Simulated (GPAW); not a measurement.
# RuPbO3: optical spectrum from first principles

Aim: the dielectric function of RuPbO3, and the optical constants that follow from it.

Method: DFT, RPBE, plane-wave PAW (GPAW data sets), scalar-relativistic, RPA, optical limit, in GPAW 26.7.0.

### 1. Set-up

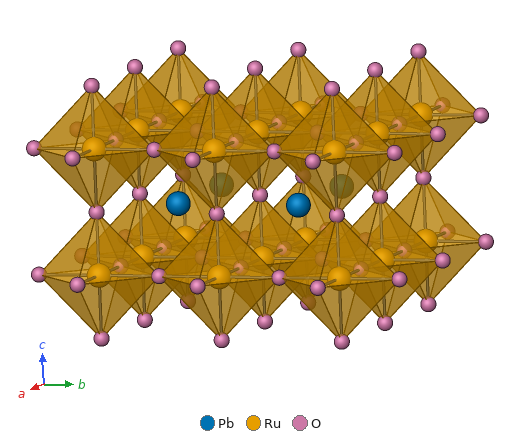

Start, viewed slightly off an axis; lead blue, ruthenium orange, oxygen pink. 2×2×1 cells are drawn. Some periodic images of atoms are drawn too.

### 2. Ground state

First the ground state: is it a metal or has it a gap?

This step: DFT, RPBE, plane-wave PAW (GPAW data sets), scalar-relativistic, ground state (GPAW 26.7.0).

Contents of gs.py:

```python
from ase import Atoms
from ase.dft.bandgap import bandgap
from gpaw import GPAW, PW, FermiDirac

atoms = Atoms(['Pb', 'Ru', 'O', 'O', 'O'],
              cell=[[4.000143000000, 0.000000000000, 0.000000000000],
                    [0.000000000000, 4.000143000000, 0.000000000000],
                    [0.000000000000, 0.000000000000, 4.000143000000]],
              scaled_positions=[[0.500000000000, 0.500000000000, 0.500000000000],
                                [0.000000000000, 0.000000000000, 0.000000000000],
                                [0.500000000000, 0.000000000000, 0.000000000000],
                                [0.000000000000, 0.500000000000, 0.000000000000],
                                [0.000000000000, 0.000000000000, 0.500000000000]],
              pbc=[True, True, True])
atoms.calc = GPAW(mode=PW(450), xc='RPBE', kpts={'size': (6, 6, 6), 'gamma': True},
                  occupations=FermiDirac(0.05), maxiter=150, txt='gs.txt')
print('energy (eV)', atoms.get_potential_energy())
print('Fermi level (eV)', atoms.calc.get_fermi_level())
print('valence electrons', atoms.calc.get_number_of_electrons())
print('gap (eV)', bandgap(atoms.calc, output=None)[0])
print('direct gap (eV)', bandgap(atoms.calc, direct=True, output=None)[0])
atoms.calc.write('gs.gpw')
```

The run is started by

```bash
$ OMP_NUM_THREADS=1 python gs.py
```

Numbers of over 12 decimals in the logs are rounded to 6 here.

The program printed:

```text
__  _  _
 | _ |_)|_||  |
 |__||  | ||/\| - 26.7.0

Versions:
  Python: 3.12.14
  ASE:    3.29.0
  Numpy:  2.5.5
  Scipy:  1.18.1
  Libxc:  7.0.0

Input parameters:
  mode=PW(ecut=450.000000),
  kpts=MonkhorstPack(size=(6, 6, 6), gamma=True),
  maxiter=150,
  occupations=Occupations(name='fermi-dirac', width=0.05, fixmagmom=False),
  xc=XC(name='RPBE')

Diagonalizing LCAO Hamiltonian
Converting LCAO to pw mode
   .---------.
  /|         |
 * |         |
 | |   Pb    |
 | |         |
 O .---------.
 |/         /
 Ru---O----*

Atoms  # Å, Bohr magnetons
|   | symbol |        x |        y |        z |    initial magnetic moments |
| 0 |     Pb | 2.000071 | 2.000071 | 2.000071 | ( 0.0000,  0.0000,  0.0000) |
| 1 |     Ru | 0.000000 | 0.000000 | 0.000000 | ( 0.0000,  0.0000,  0.0000) |
| 2 |      O | 2.000071 | 0.000000 | 0.000000 | ( 0.0000,  0.0000,  0.0000) |
| 3 |      O | 0.000000 | 2.000071 | 0.000000 | ( 0.0000,  0.0000,  0.0000) |
| 4 |      O | 0.000000 | 0.000000 | 2.000071 | ( 0.0000,  0.0000,  0.0000) |

Unit cell  # Å
| periodic |        x |        y |        z |  lengths |    angles |
|      yes | 4.000143 | 0.000000 | 0.000000 | 4.000143 | 90.000000 |
|      yes | 0.000000 | 4.000143 | 0.000000 | 4.000143 | 90.000000 |
|      yes | 0.000000 | 0.000000 | 4.000143 | 4.000143 | 90.000000 |

Number of symmetries: 48
Symmetry operations  # r_c * U_cc + t_c -> r_c
|    | kind |            matrix            |
|  0 |  E   |  1, 0, 0,  0, 1, 0,  0, 0, 1 |
|  1 |  σ   |  1, 0, 0,  0, 1, 0,  0, 0,-1 |
|  2 |  σ   |  1, 0, 0,  0, 0, 1,  0, 1, 0 |
|  3 |  C4  |  1, 0, 0,  0, 0, 1,  0,-1, 0 |
|  4 |  C4  |  1, 0, 0,  0, 0,-1,  0, 1, 0 |
|  5 |  σ   |  1, 0, 0,  0, 0,-1,  0,-1, 0 |
|  6 |  σ   |  1, 0, 0,  0,-1, 0,  0, 0, 1 |
|  7 |  C2  |  1, 0, 0,  0,-1, 0,  0, 0,-1 |
|  8 |  σ   |  0, 1, 0,  1, 0, 0,  0, 0, 1 |
|  9 |  C2  |  0, 1, 0,  1, 0, 0,  0, 0,-1 |
| 10 |  C3  |  0, 1, 0,  0, 0, 1,  1, 0, 0 |
| 11 |  S6  |  0, 1, 0,  0, 0, 1, -1, 0, 0 |
| 12 |  S6  |  0, 1, 0,  0, 0,-1,  1, 0, 0 |
| 13 |  C3  |  0, 1, 0,  0, 0,-1, -1, 0, 0 |
| 14 |  C4  |  0, 1, 0, -1, 0, 0,  0, 0, 1 |
| 15 |  S4  |  0, 1, 0, -1, 0, 0,  0, 0,-1 |
| 16 |  C3  |  0, 0, 1,  1, 0, 0,  0, 1, 0 |
| 17 |  S6  |  0, 0, 1,  1, 0, 0,  0,-1, 0 |
| 18 |  σ   |  0, 0, 1,  0, 1, 0,  1, 0, 0 |
| 19 |  C4  |  0, 0, 1,  0, 1, 0, -1, 0, 0 |
| 20 |  C2  |  0, 0, 1,  0,-1, 0,  1, 0, 0 |
| 21 |  S4  |  0, 0, 1,  0,-1, 0, -1, 0, 0 |
| 22 |  S6  |  0, 0, 1, -1, 0, 0,  0, 1, 0 |
| 23 |  C3  |  0, 0, 1, -1, 0, 0,  0,-1, 0 |
| 24 |  S6  |  0, 0,-1,  1, 0, 0,  0, 1, 0 |
| 25 |  C3  |  0, 0,-1,  1, 0, 0,  0,-1, 0 |
| 26 |  C4  |  0, 0,-1,  0, 1, 0,  1, 0, 0 |
| 27 |  σ   |  0, 0,-1,  0, 1, 0, -1, 0, 0 |
| 28 |  S4  |  0, 0,-1,  0,-1, 0,  1, 0, 0 |
| 29 |  C2  |  0, 0,-1,  0,-1, 0, -1, 0, 0 |
| 30 |  C3  |  0, 0,-1, -1, 0, 0,  0, 1, 0 |
| 31 |  S6  |  0, 0,-1, -1, 0, 0,  0,-1, 0 |
| 32 |  C4  |  0,-1, 0,  1, 0, 0,  0, 0, 1 |
| 33 |  S4  |  0,-1, 0,  1, 0, 0,  0, 0,-1 |
| 34 |  S6  |  0,-1, 0,  0, 0, 1,  1, 0, 0 |
| 35 |  C3  |  0,-1, 0,  0, 0, 1, -1, 0, 0 |
| 36 |  C3  |  0,-1, 0,  0, 0,-1,  1, 0, 0 |
| 37 |  S6  |  0,-1, 0,  0, 0,-1, -1, 0, 0 |
| 38 |  σ   |  0,-1, 0, -1, 0, 0,  0, 0, 1 |
| 39 |  C2  |  0,-1, 0, -1, 0, 0,  0, 0,-1 |
| 40 |  σ   | -1, 0, 0,  0, 1, 0,  0, 0, 1 |
| 41 |  C2  | -1, 0, 0,  0, 1, 0,  0, 0,-1 |
| 42 |  C2  | -1, 0, 0,  0, 0, 1,  0, 1, 0 |
| 43 |  S4  | -1, 0, 0,  0, 0, 1,  0,-1, 0 |
| 44 |  S4  | -1, 0, 0,  0, 0,-1,  0, 1, 0 |
| 45 |  C2  | -1, 0, 0,  0, 0,-1,  0,-1, 0 |
| 46 |  C2  | -1, 0, 0,  0,-1, 0,  0, 0, 1 |
| 47 |  i   | -1, 0, 0,  0,-1, 0,  0, 0,-1 |

BZ-sampling:
  Number of BZ points: 216
  Number of IBZ points: 20

  Monkhorst-Pack size: [6, 6, 6]
  Monkhorst-Pack shift: [0.083333, 0.083333, 0.083333]

K-points  # in reciprocal-cell coordinates
|     |                                coordinates |     weight |
|   0 | (  0.00000000,   0.00000000,   0.00000000) | 0.00462963 |
|   1 | (  0.16666667,   0.00000000,   0.00000000) | 0.02777778 |
|   2 | (  0.16666667,   0.16666667,   0.00000000) | 0.05555556 |
|   3 | (  0.16666667,   0.16666667,   0.16666667) | 0.03703704 |
|   4 | (  0.33333333,   0.00000000,   0.00000000) | 0.02777778 |
|   5 | (  0.33333333,   0.16666667,   0.00000000) | 0.11111111 |
|   6 | (  0.33333333,   0.16666667,   0.16666667) | 0.11111111 |
|   7 | (  0.33333333,   0.33333333,   0.00000000) | 0.05555556 |
|   8 | (  0.33333333,   0.33333333,   0.16666667) | 0.11111111 |
|   9 | (  0.33333333,   0.33333333,   0.33333333) | 0.03703704 |
| ... |                                            |            |
|  19 | (  0.50000000,   0.50000000,   0.50000000) | 0.00462963 |

Plane wave coefficients: 1409
Cutoff: 450.000000 eV

Spin-components: 1 (collinear spins)
Bands:           33
Projectors:      27
Spin-degeneracy: 2
Datatype:        complex128

Parallelization:
  kpt:    1
  domain: 1
  band:   1

Density:
  Valence electrons: 48.0
  Components: 1
  Grid points: [20 20 20]
  Charge: 0.0  # |e|

Potential:
  Grid points: [20 20 20]

species:
  Pb:
    name:    Lead
    id:
    Z:       82.0
    valence: 14
    core:    68
    charge:  0.0  # [|e|]
    compensation charges:
      type: gauss
      rc: 0.38  # [Å]
      lmax: 2
    cutoffs:
      filter: 2.36  # [Å]
      core: 2.43  # [Å]
    projectors
    | kind |    occ | energy [eV] | rcut [Å] |
    |   6s |  2.000 |     -11.900 |    1.259 |
    |   6p |  2.000 |      -3.434 |    1.275 |
    |   5d | 10.000 |     -21.207 |    1.217 |
    |    s |        |      15.312 |    1.259 |
    |    p |        |      23.777 |    1.275 |
    |    d |        |       6.004 |    1.217 |

    Using partial waves for Pb as LCAO basis

  Ru:
    name:    Ruthenium
    id:
    Z:       44.0
    valence: 16
    core:    28
    charge:  0.0  # [|e|]
    compensation charges:
      type: gauss
      rc: 0.39  # [Å]
      lmax: 2
    cutoffs:
      filter: 2.16  # [Å]
      core: 1.30  # [Å]
    projectors
    | kind |    occ | energy [eV] | rcut [Å] |
    |   4s |  2.000 |     -76.255 |    1.281 |
    |   5s |  1.000 |      -4.126 |    1.281 |
    |   4p |  6.000 |     -46.371 |    1.286 |
    |   5p |  0.000 |      -0.913 |    1.286 |
    |   4d |  7.000 |      -5.146 |    1.254 |
    |    d |        |      22.066 |    1.254 |

    Using partial waves for Ru as LCAO basis

  O:
    name:    Oxygen
    id:
    Z:       8.0
    valence: 6
    core:    2
    charge:  0.0  # [|e|]
    compensation charges:
      type: gauss
      rc: 0.21  # [Å]
      lmax: 2
    cutoffs:
      filter: 1.17  # [Å]
      core: 0.83  # [Å]
    projectors
    | kind |    occ | energy [eV] | rcut [Å] |
    |   2s |  2.000 |     -24.041 |    0.688 |
    |   2p |  4.000 |      -8.984 |    0.598 |
    |    s |        |       3.170 |    0.688 |
    |    p |        |      18.228 |    0.598 |
    |    d |        |       0.000 |    0.619 |

    Using partial waves for O as LCAO basis

Reference energy: -696672.024842  # eV

eigensolver:
  PPCG
  Converge bands: occupied
  niter=2

density mixing:
  MSR1-Mixer
  Pratt-step length: 0.05
  Maximum mixing coefficient: 0.75
  Old densities: 10
  SVD Regularization: 0.005
  Good broyden scale: 1.0
  Trust region scale: 1.0
  Backstep threshold: 4.0
  History deletion threshold: 6.0
  Fourier metric: weight=20.0, sigma=0.015

occupation numbers:
  Fermi-Dirac:
    width: 0.0500  # eV

poisson solver:
  ecut: 3600.000000  # eV

xc functional:
  name: RPBE with 2 nearest neighbor stencil

convergence criteria:
- Maximum [total energy] change in last 3 cyles: 0.0005 eV / valence electron
- Maximum integral of absolute [dens]ity change: 0.0001 electrons / valence electron
- Maximum integral of absolute [eigenst]ate change: 4e-08 eV^2 / valence electron
maximum number of iterations: 150

SCF iterations
|iter     |      energy | eigst |  dens |
|iter:   1||  -34.824223 | -0.01 |       |
|iter:   2||  -32.546369 | -1.29 | -0.91 |
|iter:   3||  -28.558344 | -0.46 | -0.98 |
|iter:   4||  -28.358510 | -1.83 | -1.51 |
|iter:   5||  -28.310356 | -2.68 | -1.67 |
|iter:   6||  -28.309631 | -3.65 | -2.07 |
|iter:   7||  -28.310103c| -4.92 | -2.86 |
|iter:   8||  -28.310231c| -5.63 | -3.25 |
|iter:   9||  -28.310230c| -7.04 | -4.13c|
|iter:  10||  -28.310230c| -8.10c| -4.68c|

Converged in 10 steps
SCF loop duration: 12.274 s (1.227 s/step)
Energy contributions relative to reference atoms: (reference = -696672.024842)

Energy contributions:
  Kinetic:          19.278149
  Coulomb:         -21.498793
  Zero:             -0.511147
  External:          0.000000
  Xc:              -25.556349
  Entropy:          -0.044178
  Spinorbit:         0.000000
  ----------------------------
  Free energy:     -28.332319
  Extrapolated:    -28.310230

dipole moment: (-36.621260, -36.621260, -36.621260)  # |e|*Ang

Fermi level: 8.597
Eigenvalues  # (at kpt = [0.000, 0.000, 0.000])
| band index |      eig [eV] | occ [0-2] |
|          0 |       -65.389 |     2.000 |
|        ... |               |           |
|         17 |         5.662 |     2.000 |
|         18 |         5.662 |     2.000 |
|         19 |         5.864 |     2.000 |
|         20 |         5.864 |     2.000 |
|         21 |         5.864 |     2.000 |
|         22 |         6.248 |     2.000 |
|         23 |         6.248 |     2.000 |
|         24 |         6.248 |     2.000 |
|         25 |         8.616 |     0.816 |
|         26 |         8.616 |     0.816 |
|         27 |        14.441 |     0.000 |
|         28 |        14.441 |     0.000 |
|         29 |        14.441 |     0.000 |
|         30 |        17.218 |     0.000 |
|         31 |        17.736 |     0.000 |
|         32 |        25.736 |     0.000 |

No gap
No difference between direct/indirect transitions

--- standard output ---
energy (eV) -28.310230
Fermi level (eV) 8.597072
valence electrons 48.0
gap (eV) 0.0
direct gap (eV) 0.0
```

It took 15 s on 1 thread of Arm Neoverse V2, shared host; peak memory 0.16 GiB.

This run has no spin polarisation, although Ru can carry a moment.

This step gave:

```
energy       : -28.31 eV
Fermi energy : 8.597 eV
electrons    : 48
```

There are states at the Fermi level within the smearing, so the occupations stay smeared and the carriers get a Drude term.

### 3. Bands for the response

The response needs many more empty bands than the density does.

This step: DFT, RPBE, plane-wave PAW (GPAW data sets), scalar-relativistic, bands at fixed density (GPAW 26.7.0).

Contents of nscf.py:

```python
from ase.dft.bandgap import bandgap
from gpaw import GPAW, FermiDirac

calc = GPAW('gs.gpw').fixed_density(kpts={'size': (8, 8, 8), 'gamma': True}, nbands=53, convergence={'bands': 47},
                                    occupations=FermiDirac(0.05), txt='nscf.txt')
print('gap (eV)', bandgap(calc, output=None)[0])
print('direct gap (eV)', bandgap(calc, direct=True, output=None)[0])
print('top band over the Fermi level (eV)', min(calc.get_eigenvalues(kpt=k)[46] for k in range(len(calc.get_ibz_k_points()))) - calc.get_fermi_level())
calc.write('full.gpw', mode='all')
```

The run is started by

```bash
$ OMP_NUM_THREADS=1 python nscf.py
```

The program printed:

```text
Diagonalizing LCAO Hamiltonian
Converting LCAO to pw mode
convergence criteria:
- Maximum integral of absolute [eigenst]ate change: 4e-08 eV^2 / valence electron
maximum number of iterations: 150

SCF iterations
|iter     |      energy | eigst |  dens |
|iter:   1||             | +2.85 |       |
|iter:   2||             | +1.69 |       |
|iter:   3||             | +0.71 |       |
|iter:   4||             | -0.50 |       |
|iter:   5||             | -1.36 |       |
|iter:   6||             | -2.37 |       |
|iter:   7||             | -3.20 |       |
|iter:   8||             | -4.23 |       |
|iter:   9||             | -5.05 |       |
|iter:  10||             | -6.02 |       |
|iter:  11||             | -6.84 |       |
|iter:  12||             | -7.57c|       |
SCF steps: 12
  __  _  _
 | _ |_)|_||  |
 |__||  | ||/\| - 26.7.0

Versions:
  Python: 3.12.14
  ASE:    3.29.0
  Numpy:  2.5.5
  Scipy:  1.18.1
  Libxc:  7.0.0

Input parameters:
  mode=PW(ecut=450.000000),
  convergence={'bands': 47},
  gpts=array([20, 20, 20]),
  kpts=MonkhorstPack(size=(8, 8, 8), gamma=True),
  maxiter=150,
  nbands=53,
  occupations=Occupations(name='fermi-dirac', width=0.05, fixmagmom=False),
  parallel={},
  xc=XC(name='RPBE')

--- standard output ---
gap (eV) 0.0
direct gap (eV) 0.0
top band over the Fermi level (eV) 21.826779
```

Wall time 38 s (1 thread); peak memory 0.21 GiB.

(Part 1 of 2 ends here.)

[Machine, clock and banner lines and Python warnings are left out of the logs.]

[Logs are printed without paths, hosts, clocks, repeated set-up lines and the standing remarks that a program may print on its own settings, such as how far it seeks lower states.]

[Hosts, paths, dates, database ids (printed as entryN), source tags and the programs' standing remarks are cut or masked in the printed files.]
